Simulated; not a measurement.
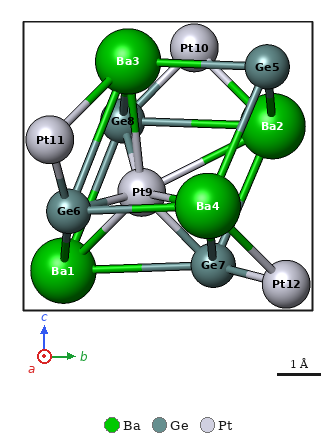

Fig. 1: The structure (ball-and-stick view of the cell of the calculation, along the a axis; atoms are numbered from 1 in the order of the input). An atom can appear more than once, as a periodic image.

## BaGePt: band-structure calculation

BaGePt (12 atoms in the cell), computed with DFT r2SCAN, scalar-relativistic, plane waves, PAW, no spin polarisation.

The structure derives from an entry of the Crystallography Open Database. Figures and captions count atoms from 1; the log counts them from 0 in places.

The program's output
```
scf.n_extra_bands = 30 over 84 filled bands (N_el = 168.0): the run solves 114 bands
Engine: dft, x86_64-unknown-linux-gnu
Pseudopotentials: kind: paw
Pseudopotential: Ba, paw, valence charge 10, recommended cutoff 500 eV (meta_gga), Ba.paw
Pseudopotential: Ge, paw, valence charge 14, recommended cutoff 500 eV (meta_gga), Ge.paw
Pseudopotential: Pt, paw, valence charge 18, recommended cutoff 500 eV (meta_gga), Pt.paw
Functional definition: r2SCAN
  parameter k0 = 0.174
  parameter k1 = 0.065
  parameter a1 = 4.9479
  exchange = r2scan_x(k0 = k0, k1 = k1, a1 = a1)
  correlation = r2scan_c
Crystal: 12 atoms, lattice volume = 313.356 Å³
Basis set: ecut = 500 eV, 8025 PW (Γ), exchange–correlation on 200×200×200 points (64 copies of the dense FFT grid, shifted against one another)
Bands: 114, of which v1, the nominal top of the filled ones, is band 84 counted from 1 (83 counted from 0)
Symmetry: 12 space group operations
Space group: P213 (ITA 198), of the structure as read, at distance tolerance 6.8e-5 Å
k-points: 24 of 216 (time reversal used)
Non-local potential: Ba, projectors of the file, l = 0: 3, l = 1: 2, l = 2: 2, l = 3: 2
Non-local potential: Ge, projectors of the file, l = 0: 2, l = 1: 2, l = 2: 3, l = 3: 1
Non-local potential: Pt, projectors of the file, l = 0: 3, l = 1: 2, l = 2: 2, l = 3: 1
PAW form: soft (Blöchl's): semilocal exchange-correlation on the pseudo side does not see the compensation charge
PAW frozen core: Ba, regenerated for the run's functional (the file was generated under x = pbe(κ = 0.804, μ = 0.2195149727645171), c = pbe(β = 0.06672455060314922))
PAW frozen core: Ge, regenerated for the run's functional (the file was generated under x = pbe(κ = 0.804, μ = 0.2195149727645171), c = pbe(β = 0.06672455060314922))
PAW frozen core: Pt, regenerated for the run's functional (the file was generated under x = pbe(κ = 0.804, μ = 0.2195149727645171), c = pbe(β = 0.06672455060314922))
PAW one-centre angular grid: Ba, 302 points (default); XC on 160 Gauss nodes
PAW one-centre angular grid: Ge, 590 points (default); XC on 160 Gauss nodes
PAW one-centre angular grid: Pt, 590 points (default); XC on 160 Gauss nodes
Initial density: superposition of atomic densities (neutral atoms: chi_scale 0, normalization atom), corrected by the library's trained network
Initial wavefunctions: pseudopotential atomic-orbital guess
Functional: x = r2scan, c = r2scan; τ floored in thin density (d = 2e-4 eV/Å³)
SCF iter   1: F=—  HF=-91228.736997 eV  |F-HF|=—  |Δ(HF+E_count)|=         —  Δρ=1.01e-2  dr2=6.65e-1  dr2_τ=1.21e-1  ethr=1.77e-3  ⟨swp⟩=6.2  Hψ=11410  notcnv=0  defer=277
preconditioner: auto → Kerker (q_TF=auto, 2.459 Å⁻¹)  [metal: Δε(μ)=0.035 eV  Ē_g=10.823 eV  σ=0.100 eV  W_gap=0.19  n_scr=80 (ndim 8)  ℏωp=19.7 eV  f_vac=0.000  D(μ)=2.62/eV (n_scr^D=6)]
SCF iter   2: F=—  HF=-91228.905062 eV  |F-HF|=—  |Δ(HF+E_count)|=   1.68e-1  Δρ=3.88e-3  dr2=1.27e-1  dr2_τ=1.58e-2  ethr=3.96e-4  ⟨swp⟩=2.8  Hψ=4931  notcnv=0  defer=557
SCF iter   3: F=—  HF=-91228.888583 eV  |F-HF|=—  |Δ(HF+E_count)|=   1.65e-2  Δρ=2.15e-3  dr2=4.71e-2  dr2_τ=6.51e-4  ethr=7.54e-5  ⟨swp⟩=2.0  Hψ=2707  notcnv=0  defer=557
SCF iter   4: F=—  HF=-91228.876114 eV  |F-HF|=—  |Δ(HF+E_count)|=   1.25e-2  Δρ=6.25e-4  dr2=1.73e-3  dr2_τ=4.40e-5  ethr=2.81e-5  ⟨swp⟩=2.0  Hψ=4042  notcnv=0  defer=557
SCF iter   5: F=—  HF=-91228.876275 eV  |F-HF|=—  |Δ(HF+E_count)|=   1.61e-4  Δρ=2.55e-4  dr2=2.03e-4  dr2_τ=1.09e-5  ethr=1.03e-6  ⟨swp⟩=2.0  Hψ=4133  notcnv=0  defer=557
SCF iter   6: F=—  HF=-91228.876143 eV  |F-HF|=—  |Δ(HF+E_count)|=   1.31e-4  Δρ=1.11e-4  dr2=4.86e-5  dr2_τ=3.00e-6  ethr=1.21e-7  ⟨swp⟩=2.0  Hψ=3775  notcnv=0  defer=557
SCF iter   7: F=—  HF=-91228.875347 eV  |F-HF|=—  |Δ(HF+E_count)|=   7.96e-4  Δρ=4.01e-5  dr2=9.35e-6  dr2_τ=6.55e-7  ethr=2.89e-8  ⟨swp⟩=2.0  Hψ=3791  notcnv=0  defer=557
SCF iter   8: F=—  HF=-91228.875347 eV  |F-HF|=—  |Δ(HF+E_count)|=   1.13e-7  Δρ=6.57e-6  dr2=2.71e-7  dr2_τ=1.57e-8  ethr=5.57e-9  ⟨swp⟩=2.0  Hψ=3253  notcnv=0  defer=557
SCF iter   9: F=-91228.875347 eV  HF=-91228.875347 eV  |F-HF|=4.83e-9  |Δ(HF+E_count)|=   4.42e-8  Δρ=2.94e-6  dr2=5.23e-8  dr2_τ=1.32e-9  ethr=5.95e-11  ⟨swp⟩=20.5  Hψ=25436  notcnv=0
SCF 1 converged in 9 iterations: F = -91228.875347 eV  dr2 = 5.23e-8
  greatest PAW one-centre occupation: 1.000 electrons in one spin orbital (limit 2), on the Pt atom at site 11 (counted from 0), in its partial waves of l = 0
NSCF: frozen V_eff on 72 k-points
NSCF: frozen V_eff on 45 k-points
SCF converged after 9 iterations
Free energy (F): -91228.875347 eV
Harris-Foulkes:  -91228.875347 eV  (|F-HF|=4.83e-9)
Internal energy: -91228.861865 eV  (E = F + TS)
E sigma→0 (E₀):  -91228.868606 eV
Entropy (-TS):   -0.013483 eV (-1.124 meV/atom)
Fermi energy:    11.775361 eV
--- Per-component energies (eV) ---
  E_band       = -1922.462961
  E_kinetic    = 3679.868016
  E_local      = -22567.263372  (includes V_loc(G=0)·N_el)
  E_nonlocal   = 2707.412707
  E_hartree    = 9493.943481
  E_xc         = -1911.846661
  E_vxc        = -2224.611495  (∫ρ·V_xc dr)
  E_paw        = -67063.899127  (= ΣΔE_a)
  E_vpaw       = -2639.096136  (= ΣTr[D̂ρ^β])
  E_aug_tail   = 0.000662  (compensation charges beyond the density's cutoff)
  E_vtau       = 133.358626  (kinetic-family band-sum trace: ∫τ·v_τ [+ j·A + Jᵃ·Aᵃ] dr)
  E_ewald      = -15562.090194
  E_core_change = -4.987377  (= ΣΔE_core)
  E_smearing   = -0.013483  (= −TS)
  E_closure    = -0.000000  (closes the sum)
  Σ components = -91228.875347   (vs F -91228.875347, Δ=0.00e0)
--- Forces (eV/Å), atoms counted from 1 ---
  atom   1  Ba    -0.00119655    -0.00119655    -0.00119655
  atom   2  Ba     0.00119655     0.00119655    -0.00119655
  atom   3  Ba    -0.00119655     0.00119655     0.00119655
  atom   4  Ba     0.00119655    -0.00119655     0.00119655
  atom   5  Ge    -0.00466777    -0.00466777    -0.00466777
  atom   6  Ge     0.00466777     0.00466777    -0.00466777
  atom   7  Ge    -0.00466777     0.00466777     0.00466777
  atom   8  Ge     0.00466777    -0.00466777     0.00466777
  atom   9  Pt    -0.00305304    -0.00305304    -0.00305304
  atom  10  Pt     0.00305304     0.00305304    -0.00305304
  atom  11  Pt    -0.00305304     0.00305304     0.00305304
  atom  12  Pt     0.00305304    -0.00305304     0.00305304
  max |Σ_I F_I| component: 3.86e-17 eV/Å
--- Stress (GPa, compression-positive) ---
       -0.020175      -0.000000       0.000000
       -0.000000      -0.020175       0.000000
        0.000000       0.000000      -0.020175
  P = ⅓ Tr σ = -0.0202 GPa (-0.202 kbar)
--- Band table (eV; the first three rows and the last of 24) ---
  k-point 0: bands = ["-88.6428", "-88.6427", "-88.6427", "-88.6427", "-42.3617", "-42.3617", "-42.3617", "-42.3605", "-42.3605", "-42.3603", "-42.3603", "-42.3603", "-42.1006", "-42.1006", "-42.1006", "-42.0999", "-17.1498", "-17.0775", "-17.0775", "-17.0775", "-13.0188", "-13.0162", "-13.0162", "-13.0162", "-12.9837", "-12.9837", "-12.9837", "-12.9825", "-12.9825", "-12.9813", "-12.9813", "-12.9813", "-12.9510", "-12.9510", "-12.9510", "-12.9472", "-12.9472", "-12.9438", "-12.9438", "-12.9438", "-2.2333", "-2.2333", "-2.2333", "-2.1613", "-2.1613", "-2.1613", "-1.9470", "-1.9470", "-1.8253", "-1.8253", "-1.8253", "-1.7874", "1.4963", "2.8265", "2.8265", "2.8265", "6.6436", "6.6436", "6.6436", "7.3052", "7.3052", "7.3052", "7.8105", "7.8105", "8.3315", "8.3315", "8.3315", "8.5621", "8.5621", "8.5621", "8.5688", "8.5688", "8.5880", "8.8100", "8.8100", "8.8100", "9.6280", "9.6280", "9.6280", "10.6786", "10.6786", "10.6786", "10.6930", "11.4714", "11.4714", "12.8108", "12.8108", "12.8108", "13.4681", "13.4681", "13.4681", "14.1326", "15.0583", "15.0583", "15.0583", "16.1169", "16.2316", "16.2316", "16.4232", "16.4232", "16.4232", "16.9561", "17.2141", "17.2141", "17.2141", "17.6868", "17.6868", "17.8380", "17.8380", "17.8380", "18.1265", "18.1265", "18.1265", "18.7786"]
  k-point 1: bands = ["-88.6428", "-88.6427", "-88.6427", "-88.6427", "-42.3619", "-42.3618", "-42.3615", "-42.3605", "-42.3605", "-42.3603", "-42.3603", "-42.3602", "-42.1007", "-42.1006", "-42.1005", "-42.1000", "-17.1460", "-17.0888", "-17.0764", "-17.0710", "-13.0186", "-13.0166", "-13.0161", "-13.0158", "-12.9839", "-12.9837", "-12.9835", "-12.9827", "-12.9825", "-12.9819", "-12.9812", "-12.9809", "-12.9519", "-12.9513", "-12.9497", "-12.9470", "-12.9468", "-12.9441", "-12.9441", "-12.9439", "-2.2829", "-2.2505", "-2.2277", "-2.1695", "-2.1673", "-2.0767", "-1.9570", "-1.9301", "-1.8460", "-1.8296", "-1.8262", "-1.8012", "1.5971", "2.6520", "2.8423", "2.9406", "6.4994", "6.6669", "6.8186", "7.2222", "7.3034", "7.3490", "7.7370", "7.8237", "8.1915", "8.2613", "8.4003", "8.5112", "8.5698", "8.5805", "8.6095", "8.6110", "8.7034", "8.8132", "8.8248", "8.8414", "9.2864", "9.5435", "10.0203", "10.3973", "10.6617", "10.8773", "10.8851", "11.3028", "11.5128", "12.7401", "12.7750", "12.9767", "13.3774", "13.3779", "13.5362", "14.2354", "14.9251", "15.0855", "15.2451", "15.9051", "16.0037", "16.2362", "16.3175", "16.5657", "16.5689", "16.8420", "17.0342", "17.2252", "17.2744", "17.3391", "17.4909", "17.7962", "17.9739", "18.0440", "18.1016", "18.2964", "18.3167", "18.6244"]
  k-point 2: bands = ["-88.6428", "-88.6427", "-88.6427", "-88.6427", "-42.3620", "-42.3619", "-42.3611", "-42.3605", "-42.3605", "-42.3604", "-42.3604", "-42.3603", "-42.1007", "-42.1006", "-42.1003", "-42.1000", "-17.1354", "-17.1038", "-17.0737", "-17.0692", "-13.0182", "-13.0171", "-13.0159", "-13.0157", "-12.9838", "-12.9836", "-12.9832", "-12.9831", "-12.9825", "-12.9824", "-12.9809", "-12.9808", "-12.9523", "-12.9518", "-12.9483", "-12.9467", "-12.9460", "-12.9448", "-12.9447", "-12.9443", "-2.3102", "-2.2859", "-2.2516", "-2.1890", "-2.1082", "-2.0006", "-1.9910", "-1.8976", "-1.8642", "-1.8388", "-1.8378", "-1.8351", "1.8499", "2.4275", "2.8870", "2.9769", "6.4753", "6.6667", "6.9259", "7.0835", "7.3688", "7.4457", "7.5754", "7.7859", "8.0953", "8.2207", "8.3853", "8.4065", "8.5729", "8.5965", "8.6591", "8.6868", "8.8307", "8.8479", "8.8802", "8.8949", "9.0798", "9.3976", "10.1842", "10.4389", "10.5476", "10.9038", "10.9957", "11.1087", "11.7916", "12.7121", "12.8024", "13.0757", "13.2306", "13.2509", "13.7570", "14.5321", "14.8016", "14.9625", "15.1060", "15.4589", "15.7744", "16.1315", "16.4497", "16.5613", "16.6803", "16.7734", "16.8547", "16.9566", "17.2479", "17.4362", "17.6492", "17.6704", "17.8398", "17.8737", "18.1340", "18.3433", "18.4358", "18.6393"]
  k-point 23: bands = ["-88.6427", "-88.6427", "-88.6427", "-88.6427", "-42.3615", "-42.3615", "-42.3615", "-42.3615", "-42.3602", "-42.3602", "-42.3602", "-42.3602", "-42.1004", "-42.1004", "-42.1004", "-42.1004", "-17.0952", "-17.0952", "-17.0952", "-17.0952", "-13.0166", "-13.0166", "-13.0166", "-13.0166", "-12.9841", "-12.9841", "-12.9841", "-12.9841", "-12.9812", "-12.9812", "-12.9812", "-12.9812", "-12.9498", "-12.9498", "-12.9498", "-12.9498", "-12.9450", "-12.9450", "-12.9450", "-12.9450", "-2.3643", "-2.3643", "-2.3643", "-2.3643", "-1.9335", "-1.9335", "-1.9335", "-1.9335", "-1.8346", "-1.8346", "-1.8346", "-1.8346", "2.6303", "2.6303", "2.6303", "2.6303", "7.2190", "7.2190", "7.2190", "7.2190", "7.3143", "7.3143", "7.3143", "7.3143", "8.1478", "8.1478", "8.1478", "8.1478", "8.5068", "8.5068", "8.5068", "8.5068", "8.7442", "8.7442", "8.7442", "8.7442", "9.0767", "9.0767", "9.0767", "9.0767", "12.2207", "12.2207", "12.2207", "12.2207", "12.2722", "12.2722", "12.2722", "12.2722", "13.5904", "13.5904", "13.5904", "13.5904", "14.9601", "14.9601", "14.9601", "14.9601", "15.6270", "15.6270", "15.6270", "15.6270", "16.4463", "16.4463", "16.4463", "16.4463", "17.4487", "17.4487", "17.4487", "17.4487", "18.2948", "18.2948", "18.2948", "18.2948", "19.2434", "19.2434"]
--- Löwdin populations: 12 sites ---
  site symbol       q [e]
     0     Ba      8.4186
     1     Ba      8.4186
     2     Ba      8.4186
     3     Ba      8.4186
     4     Ge     14.9809
     5     Ge     14.9809
     6     Ge     14.9809
     7     Ge     14.9809
     8     Pt     18.1184
     9     Pt     18.1184
    10     Pt     18.1184
    11     Pt     18.1184
  spilling = 0.011479 (of n_electrons = 168.000000)
```

File populations.tsv
```
# site	symbol	l	j	q
# orbitals = lowdin
# n_electrons = 168.000000
# spilling = 0.011479
0	Ba	0_5S	-	1.958389
0	Ba	0_6S	-	0.493857
0	Ba	1_5P	-	5.966310
1	Ba	0_5S	-	1.958389
1	Ba	0_6S	-	0.493857
1	Ba	1_5P	-	5.966310
2	Ba	0_5S	-	1.958389
2	Ba	0_6S	-	0.493857
2	Ba	1_5P	-	5.966310
3	Ba	0_5S	-	1.958389
3	Ba	0_6S	-	0.493857
3	Ba	1_5P	-	5.966310
4	Ge	0_4S	-	1.616172
4	Ge	1_4P	-	3.366423
4	Ge	2_3D	-	9.998283
5	Ge	0_4S	-	1.616172
5	Ge	1_4P	-	3.366423
5	Ge	2_3D	-	9.998283
6	Ge	0_4S	-	1.616172
6	Ge	1_4P	-	3.366423
6	Ge	2_3D	-	9.998283
7	Ge	0_4S	-	1.616172
7	Ge	1_4P	-	3.366423
7	Ge	2_3D	-	9.998283
8	Pt	0_5S	-	1.966886
8	Pt	0_6S	-	0.972383
8	Pt	1_5P	-	5.988615
8	Pt	2_5D	-	9.190554
9	Pt	0_5S	-	1.966886
9	Pt	0_6S	-	0.972383
9	Pt	1_5P	-	5.988615
9	Pt	2_5D	-	9.190554
10	Pt	0_5S	-	1.966886
10	Pt	0_6S	-	0.972383
10	Pt	1_5P	-	5.988615
10	Pt	2_5D	-	9.190554
11	Pt	0_5S	-	1.966886
11	Pt	0_6S	-	0.972383
11	Pt	1_5P	-	5.988615
11	Pt	2_5D	-	9.190554
```

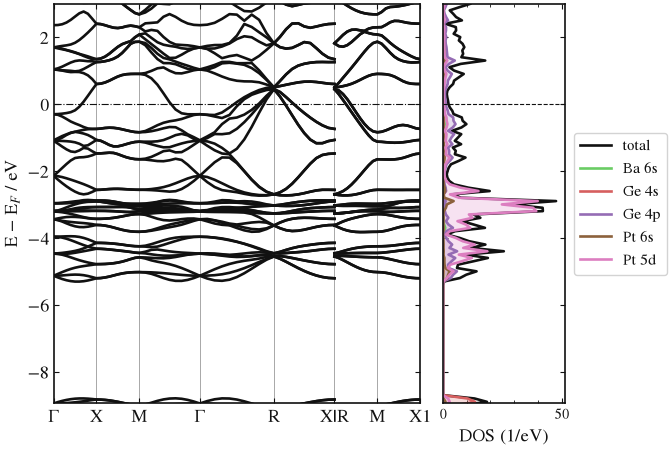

Fig. 2: Band structure along Γ–X–M–Γ–R–X|R–M–X1 and density of states (projected on Löwdin-orthogonalised atomic shells), with energies from the Fermi level. Bands cross the Fermi level: a metal at this level of theory.

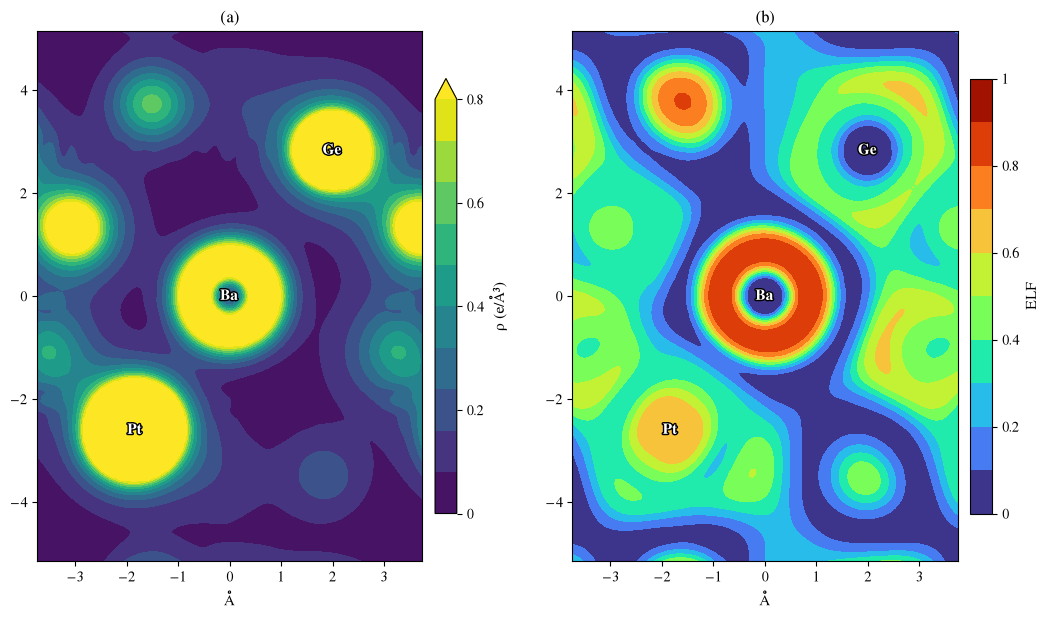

Fig. 3: (a) valence charge density (pseudo); (b) electron localisation function on the (011) plane of the conventional cell. Atoms in the plane: Ba, Ge and Pt. Ba–Ge (3.47 Å): the density is about 0.1 e/Å³ at the midpoint; the ELF is about 0.10 at the midpoint, which marks a largely ionic contact. Away from the nuclei the density in this plane falls to 0.03 e/Å³ at its lowest. The strong features right at Ba and Pt lie inside the PAW spheres (semicore, d or f shells) and say nothing about bonding. The fields are those of the smooth PAW valence density.

This output came from the following input.

Input file
```yaml
crystal:
  lattice:
    - [6.792235605, 0.0, 0.0]
    - [0.0, 6.792235605, 0.0]
    - [0.0, 0.0, 6.792235605]
  atoms:
    - { symbol: Ba, position: [0.1379774954, 0.1379774954, 0.1379774954] }
    - { symbol: Ba, position: [0.3620225046, 0.8620225046, 0.6379774954] }
    - { symbol: Ba, position: [0.6379774954, 0.3620225046, 0.8620225046] }
    - { symbol: Ba, position: [0.8620225046, 0.6379774954, 0.3620225046] }
    - { symbol: Ge, position: [0.8433886654, 0.8433886654, 0.8433886654] }
    - { symbol: Ge, position: [0.6566113346, 0.1566113346, 0.3433886654] }
    - { symbol: Ge, position: [0.3433886654, 0.6566113346, 0.1566113346] }
    - { symbol: Ge, position: [0.1566113346, 0.3433886654, 0.6566113346] }
    - { symbol: Pt, position: [0.4089636231, 0.4089636231, 0.4089636231] }
    - { symbol: Pt, position: [0.0910363769, 0.5910363769, 0.9089636231] }
    - { symbol: Pt, position: [0.9089636231, 0.0910363769, 0.5910363769] }
    - { symbol: Pt, position: [0.5910363769, 0.9089636231, 0.0910363769] }
basis:
  ecutwfc: 500
kpoints:
  mp_grid: { grid: [6, 6, 6] }
  band_path:
    path:
      - [[0.0, 0.0, 0.0], [0.0, 0.5, 0.0], [0.5, 0.5, 0.0], [0.0, 0.0, 0.0], [0.5, 0.5, 0.5], [0.0, 0.5, 0.0]]
      - [[0.5, 0.5, 0.5], [0.5, 0.5, 0.0], [0.5, 0.0, 0.0]]
    npoints: 10
hamiltonian:
  xc: r2scan
scf:
  occupations: { method: gaussian, width: 0.1 }
  n_extra_bands: 30
output:
  forces: true
  stress: true
  eigenvalues: true
  populations: true
  dos: { projected: true, de: 0.02, nscf_kmesh: { grid: [9, 9, 9] } }
  bader: false
  write_density: true
  write_potential: true
  elf: true
  volumetric_format: npy
```

Run as:
```bash
dft run input.yaml --threads 8 --pin off --max-ram 22528MiB --backend cpu --events-out ev --progress --plain --runs-dir out
```

Summary

```csv
quantity,value
outcome,converged
space group (tolerance 0.01 Å),P2₁3 (198)
electrons treated,168
free energy,−91228.8753 eV
Fermi energy,11.775 eV
gap on the k-point mesh,none (metallic)
pressure,−0.02 GPa
largest force (length of the vector),0.008 eV/Å
hardware,"8 threads of Intel Xeon (Granite Rapids), 192 GiB of memory available, shared host"
wall time,58 s (CPU time 7.3 min)
peak memory,4.1 GiB
```

Remarks

Spin–orbit coupling is left out, which matters for Pt.
